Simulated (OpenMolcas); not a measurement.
# H2S (hydrogen sulfide): a chain of runs, part 3 of 3

OpenMolcas 26.06.

**6. The energy along one coordinate at MC-PDFT[tPBE](2,2)/ANO-R1 (sfX2C) (run 5)**

Contents of step5.input:

```
>>> COPY $CurrDir/step2.RasOrb $Project.RasOrb
>>> ForEach K in (1, 2, 3, 4, 5, 6, 7, 8, 9)
&GATEWAY
COORD=$CurrDir/point$K.xyz
BASIS=ANO-R1
GROUP=NoSym
&SEWARD
&RASSCF
FILEORB=$Project.RasOrb
SPIN=1
NACTEL=2 0 0
INACTIVE=8
RAS2=2
ORBLISTING=Nothing
&MCPDFT
KSDFT=T:PBE
>>> EndDo
```

Started as:

```console
$ export MOLCAS_MEM=1860
$ pymolcas step5.input > step5.log
```

The program printed:

```text
--- Start Module: gateway ---

                                              &GATEWAY

                       available to each process: 1.9 GB of memory, 1 thread

++    Symmetry information:
      ---------------------

                    Character Table for C1

                             E
                    a        1  x, y, xy, Rz, z, xz, Ry, yz, Rx, I
--

++    Basis set information:
      ----------------------

      Basis set label: S.ANO-R...4S3P1D.

      Electronic valence basis set:
      ------------------
      Associated Effective Charge  16.000000 au
      Associated Actual Charge     16.000000 au
      Nuclear Model: Finite nucleus - Gaussian distribution
        Gaussian exponent, Xi/bohr**(-2):  4.04080E+08

      Shell  nPrim  nBasis  Cartesian Spherical Contaminant
         s      17       4        X
         p      11       3        X
         d       7       1                 X

      Basis set label: H.ANO-R...2S1P.

      Electronic valence basis set:
      ------------------
      Associated Effective Charge   1.000000 au
      Associated Actual Charge      1.000000 au
      Nuclear Model: Finite nucleus - Gaussian distribution
        Gaussian exponent, Xi/bohr**(-2):  2.12482E+09

      Shell  nPrim  nBasis  Cartesian Spherical Contaminant
         s       7       2        X
         p       4       1        X
--

++    Molecular structure info:
      -------------------------

                    ************************************************
                    **** Cartesian Coordinates / bohr, angstrom ****
                    ************************************************

     Center  Label                x              y              z                     x              y              z
        1      S1               0.861186      -0.288573       0.445495              0.455720      -0.152706       0.235746
        2      H2               0.185004       1.885380       0.306892              0.097900       0.997700       0.162400
        3      H3              -1.196537      -1.113438      -0.783205             -0.633180      -0.589206      -0.414454

                    ***************************************
                    *    InterNuclear Distances / bohr    *
                    ***************************************

               1 S1            2 H2            3 H3
    1 S1       0.000000
    2 H2       2.280899        0.000000
    3 H3       2.534626        3.477049        0.000000

                    *******************************************
                    *    InterNuclear Distances / angstrom    *
                    *******************************************

               1 S1            2 H2            3 H3
    1 S1       0.000000
    2 H2       1.207000        0.000000
    3 H3       1.341266        1.839975        0.000000

                    **************************************
                    *    Valence Bond Angles / degree    *
                    **************************************
                          Atom centers                 Phi
                      2 H2       1 S1       3 H3        92.30
--

            Nuclear Potential Energy             13.61494548 au

--- Stop Module: gateway /rc=_RC_ALL_IS_WELL_ ---

--- Start Module: seward ---

                                              &SEWARD

                       available to each process: 1.9 GB of memory, 1 thread

               SEWARD will generate:
                  Multipole Moment integrals up to order  2
                  Kinetic Energy integrals
                  Nuclear Attraction integrals (finite nuclei - Gaussian type)
                  One-Electron Hamiltonian integrals
                  Velocity integrals
                  Relativistic X2C integrals
                  Orbital angular momentum around (  0.7801  -0.2486   0.4050 )
                  Velocity quadrupole around (  0.7801  -0.2486   0.4050 )
                  Atomic mean-field integrals
                  Two-Electron Repulsion integrals

                   Integrals are discarded if absolute value <: 1.00E-14
                   Integral cutoff threshold is set to       <: 1.00E-16

            Nuclear Potential Energy             13.61494548 au

      Basis set specifications :
      Symmetry species         a
      Basis functions           28

--- Stop Module: seward /rc=_RC_ALL_IS_WELL_ ---

--- Start Module: rasscf ---

                                              &RASSCF

                       available to each process: 1.9 GB of memory, 1 thread

      Header of the ONEINT file:
      --------------------------

      OrdInt status: non-squared

      Cartesian coordinates in angstrom:
      -----------------------------------------------------
      No.  Label        X            Y            Z
      -----------------------------------------------------
       1   S1         0.45572000  -0.15270600   0.23574600
       2   H2         0.09790000   0.99770000   0.16240000
       3   H3        -0.63318000  -0.58920600  -0.41445400
      -----------------------------------------------------
      Nuclear repulsion energy =   13.61494548

++    Wave function specifications:
      -----------------------------

      Number of closed shell electrons          16
      Number of electrons in active shells       2
      Max number of holes in RAS1 space          0
      Max nr of electrons in RAS3 space          0
      Number of inactive orbitals                8
      Number of active orbitals                  2
      Number of secondary orbitals              18
      Spin quantum number                      0.0
      State symmetry                             1
--

[... 63 lines left out ...]
      Convergence after 12 iterations
[... 12 lines left out ...]
      conf/sym  11     Coeff  Weight
[... 14 lines left out ...]
      RASSCF energy for state  1                   -399.79446459
[... 42 lines left out ...]
      Dipole Moment (debye):
[... 104 lines left out ...]
      Wave function energy weight                0.00
[... 207 lines left out ...]
      Nuclear repulsion energy =   12.89997252
[... 89 lines left out ...]
      printout of CI-coefficients larger than  0.05 for root  1
[... 9 lines left out ...]
      *                                                    Final results                                                     *
[... 19 lines left out ...]
::    RASSCF root number  1 Total energy:   -399.80818216
[... 79 lines left out ...]
      Spin density orbitals for root   1 are written to the SPDORB.1 file
[... 116 lines left out ...]
      Total MCPDFT energy for state   1                                  -400.31329365
[... 224 lines left out ...]
      Convergence after 12 iterations
[... 12 lines left out ...]
      conf/sym  11     Coeff  Weight
[... 14 lines left out ...]
      RASSCF energy for state  1                   -399.80280648
[... 42 lines left out ...]
      Dipole Moment (debye):
[... 104 lines left out ...]
      Wave function energy weight                0.00
[... 201 lines left out ...]
      Nuclear repulsion energy =   11.60621515
[... 89 lines left out ...]
      printout of CI-coefficients larger than  0.05 for root  1
[... 9 lines left out ...]
      *                                                    Final results                                                     *
[... 19 lines left out ...]
::    RASSCF root number  1 Total energy:   -399.77979244
[... 79 lines left out ...]
      Spin density orbitals for root   1 are written to the SPDORB.1 file
[... 116 lines left out ...]
      Total MCPDFT energy for state   1                                  -400.28419245
[... 218 lines left out ...]
      Convergence after 11 iterations
[... 12 lines left out ...]
      conf/sym  11     Coeff  Weight
[... 14 lines left out ...]
      RASSCF energy for state  1                   -399.74421720
[... 42 lines left out ...]
      Dipole Moment (debye):
[... 104 lines left out ...]
      Wave function energy weight                0.00
[... 201 lines left out ...]
      Nuclear repulsion energy =   10.22272835
[... 89 lines left out ...]
      printout of CI-coefficients larger than  0.05 for root  1
[... 9 lines left out ...]
      *                                                    Final results                                                     *
[... 19 lines left out ...]
::    RASSCF root number  1 Total energy:   -399.71015001
[... 79 lines left out ...]
      Spin density orbitals for root   1 are written to the SPDORB.1 file
[... 116 lines left out ...]
      Total MCPDFT energy for state   1                                  -400.20486272
[... 218 lines left out ...]
      Convergence after 12 iterations
[... 12 lines left out ...]
      conf/sym  11     Coeff  Weight
[... 14 lines left out ...]
      RASSCF energy for state  1                   -399.68836317
[... 42 lines left out ...]
      Dipole Moment (debye):
[... 104 lines left out ...]
      Wave function energy weight                0.00
[... 201 lines left out ...]
      Nuclear repulsion energy =    9.09247053
[... 89 lines left out ...]
      printout of CI-coefficients larger than  0.05 for root  1
[... 9 lines left out ...]
      *                                                    Final results                                                     *
[... 19 lines left out ...]
::    RASSCF root number  1 Total energy:   -399.67856331
[... 79 lines left out ...]
      Spin density orbitals for root   1 are written to the SPDORB.1 file
[... 116 lines left out ...]
      Total MCPDFT energy for state   1                                  -400.16260408
[... 218 lines left out ...]
      Convergence after 10 iterations
[... 12 lines left out ...]
      conf/sym  11     Coeff  Weight
[... 14 lines left out ...]
      RASSCF energy for state  1                   -399.67588265
[... 42 lines left out ...]
      Dipole Moment (debye):
[... 11 lines left out ...]
      LoProp population analysis for root number:  1
      -----------------------------------------------

++    LoProp analysis:
      ----------------

++    Static properties:
      ------------------

      LoProp Charges per center

                   S1       H2       H3
      Nuclear     16.0000   1.0000   1.0000
      Electronic -16.1860  -1.0019  -0.8121

      Total       -0.1860  -0.0019   0.1879
--

      Natural Bond Order analysis for root number:  1

++    Natural Bond Order analysis
      ---------------------------
      Based on LoProp computed density
      -------------------------------------------------------------------------------------
      Atom A       Atom B       Bond Order
      -------------------------------------------------------------------------------------
      NBO located      0.998 non-bonded electrons on atom S1
      NBO located      1.000 non-bonded electrons on atom S1
      NBO located      1.000 non-bonded electrons on atom S1
      NBO located      1.000 non-bonded electrons on atom S1
      NBO located      1.000 non-bonded electrons on atom S1
      The remaining    4.378 electrons are to be considered as diffuse
--

--

      Average orbitals are written to the RASORB file
      Natural orbitals for root   1 are written to the RASORB.1 file
      Spin density orbitals for root   1 are written to the SPDORB.1 file

--- Stop Module: rasscf /rc=_RC_ALL_IS_WELL_ ---

--- Start Module: mcpdft ---

                                              &MCPDFT

                       available to each process: 1.9 GB of memory, 1 thread

 ###############################################################################
 ###    WARNING: Deprecation warning: KSDF should be replaced                ###
 ###    with FUNC keyword                                                    ###
 ###############################################################################

++    Wave function specifications:
      -----------------------------

      Number of closed shell electrons          16
      Number of electrons in active shells       2
      Max number of holes in RAS1 space          0
      Max nr of electrons in RAS3 space          0
      Number of inactive orbitals                8
      Number of active orbitals                  2
      Number of secondary orbitals              18
      Spin quantum number                      0.0
      State symmetry                             1
      Number of CSFs                             3
      Number of RASSCF root(s) available         1
--

++    Orbital specifications:
      -----------------------

      Symmetry species                           1
                                                 a
      Frozen orbitals                            0
      Inactive orbitals                          8
      Active orbitals                            2
      RAS1 orbitals                              0
      RAS2 orbitals                              2
      RAS3 orbitals                              0
      Secondary orbitals                        18
      Deleted orbitals                           0
      Number of basis functions                 28
--

++    MCPDFT specifications:
      ----------------------

      Cholesky decomposition                     Off
      Type of calculation                        MC-PDFT
      On-Top Functional                          T:PBE
      Exchange scaling factor                    1.00
      Correlation scaling factor                 1.00
      Wave function energy weight                0.00
--

      Numerical integration parameters
      --------------------------------
      Radial quadrature type:                         MHL
      Size of radial grid:                            75
      Lebedev angular grid:                           29
      Angular grid pruned with the crowding factor:  3.00E+00
                                 and fading factor:  6.00E+00
      Screening threshold for integral computation:   1.00E-11
      Radial quadrature accuracy:                     1.00E-25
      Maximum batch size:                             128
      AO values are stored on disk

++    DFT functional specifications:
      ------------------------------
      Using Libxc version: 6.2.2
      Please cite the following reference:
      S. Lehtola, C. Steigemann, M. J.T. Oliveira, and M. A.L. Marques.,  SoftwareX 7, 1–5 (2018) doi:10.1016/j.softx.2017.11.002

      * Perdew, Burke & Ernzerhof
        - J. P. Perdew, K. Burke, and M. Ernzerhof.,  Phys. Rev. Lett. 77, 3865 (1996) doi:10.1103/PhysRevLett.77.3865
        - J. P. Perdew, K. Burke, and M. Ernzerhof.,  Phys. Rev. Lett. 78, 1396 (1997) doi:10.1103/PhysRevLett.78.1396
      * Perdew, Burke & Ernzerhof
        - J. P. Perdew, K. Burke, and M. Ernzerhof.,  Phys. Rev. Lett. 77, 3865 (1996) doi:10.1103/PhysRevLett.77.3865
        - J. P. Perdew, K. Burke, and M. Ernzerhof.,  Phys. Rev. Lett. 78, 1396 (1997) doi:10.1103/PhysRevLett.78.1396
--
   File JOBOLD not found -- use JOBIPH.
      The MO-coefficients are taken from the file:
      JOBIPH
 Reference MC-SCF energies taken from JOBIPH

++    MC-PDFT RESULTS, STATE 0001
      ---------------------------

      MCSCF reference energy                                             -399.67588265

      Integrated total density:                                                 18.000
      Integrated alpha density before functional transformation:                 9.000
      Integrated  beta density before functional transformation:                 9.000
      Integrated alpha density  after functional transformation:                 9.986
      Integrated  beta density  after functional transformation:                 8.014
      Integrated alpha tau     before functional transformation:                 0.000
      Integrated  beta tau     before functional transformation:                 0.000
      Integrated alpha tau      after functional transformation:                 0.000
      Integrated  beta tau      after functional transformation:                 0.000
      NOTE:
      Densities after transformation are intermediate quantities
      and should not be interpreted as real spin densities

      Exchange energy scaling factor                                          1.000000
      Correlation energy scaling factor                                       1.000000

      Integrated alpha exchange energy                                      -13.200910
      Integrated beta  exchange energy                                      -12.438641
      Integrated  correlation   energy                                       -0.633861

      Nuclear Repulsion energy                                              8.53993784
      CASSCF contribution energy                                         -373.88597500
      On-top energy                                                       -26.27341220

      Total MCPDFT energy for state   1                                  -400.15938720
--

::    MCPDFT root number  1 Total energy:   -400.15938720

--- Stop Module: mcpdft /rc=_RC_ALL_IS_WELL_ ---

>>> END FOREACH

.##################.
.# Happy landing! #.
.##################.

    Timing: Wall=13.39 User=10.12 System=3.15
```

Run time: 14 s. Hardware: 1 thread of Intel Xeon 6975P-C (Granite Rapids), shared host; peak memory 0.41 GiB.

The scan, from its lowest point:

| H2–S1 (Å) | energy (kJ/mol) |
| --- | --- |
| 1.207 | 36.5 |
| 1.341 | 0.0 |
| 1.475 | 14.0 |
| 1.676 | 76.4 |
| 1.945 | 178.2 |
| 2.280 | 284.7 |
| 2.682 | 360.1 |
| 3.219 | 395.6 |
| 4.024 | 404.1 |

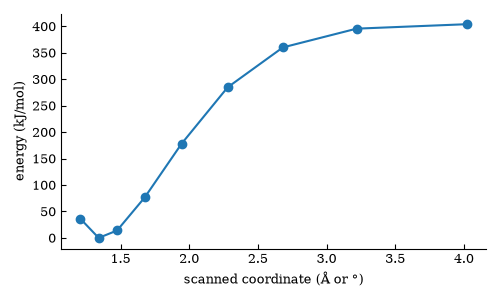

Energy along the scan.

**7. What came out**

This closing draws on all 3 parts.

| quantity | value |
| --- | --- |
| run 1, HF/ANO-R0: total energy | -399.53577 Eh |
| run 1, HF/ANO-R0: dipole moment | 1.34 D |
| run 1, HF/ANO-R0: HOMO energy | -11.10 eV |
| run 1, HF/ANO-R0: LUMO energy | 3.48 eV |
| run 1, HF/ANO-R0: HOMO–LUMO gap | 14.58 eV |
| run 2, CASSCF(2,2)/ANO-R1: total energy | -399.80818 Eh |
| run 2, CASSCF(2,2)/ANO-R1: dipole moment (CASSCF density) | 1.15 D |
| run 3, CASPT2(2,2)/ANO-R1: lowest energy of the scan | -399.93936 Eh |
| run 4, SC-NEVPT2(2,2)/ANO-R1: lowest energy of the scan | -399.93553 Eh |
| run 5, MC-PDFT[tPBE](2,2)/ANO-R1: lowest energy of the scan | -400.31329 Eh |

In words: Mulliken charges (run 1, HF/ANO-R0) run from -0.30 on S1 to +0.15 on H2. Mulliken charges (run 2, CASSCF(2,2)/ANO-R1) run from -0.22 on S1 to +0.11 on H3; they depend strongly on the basis.
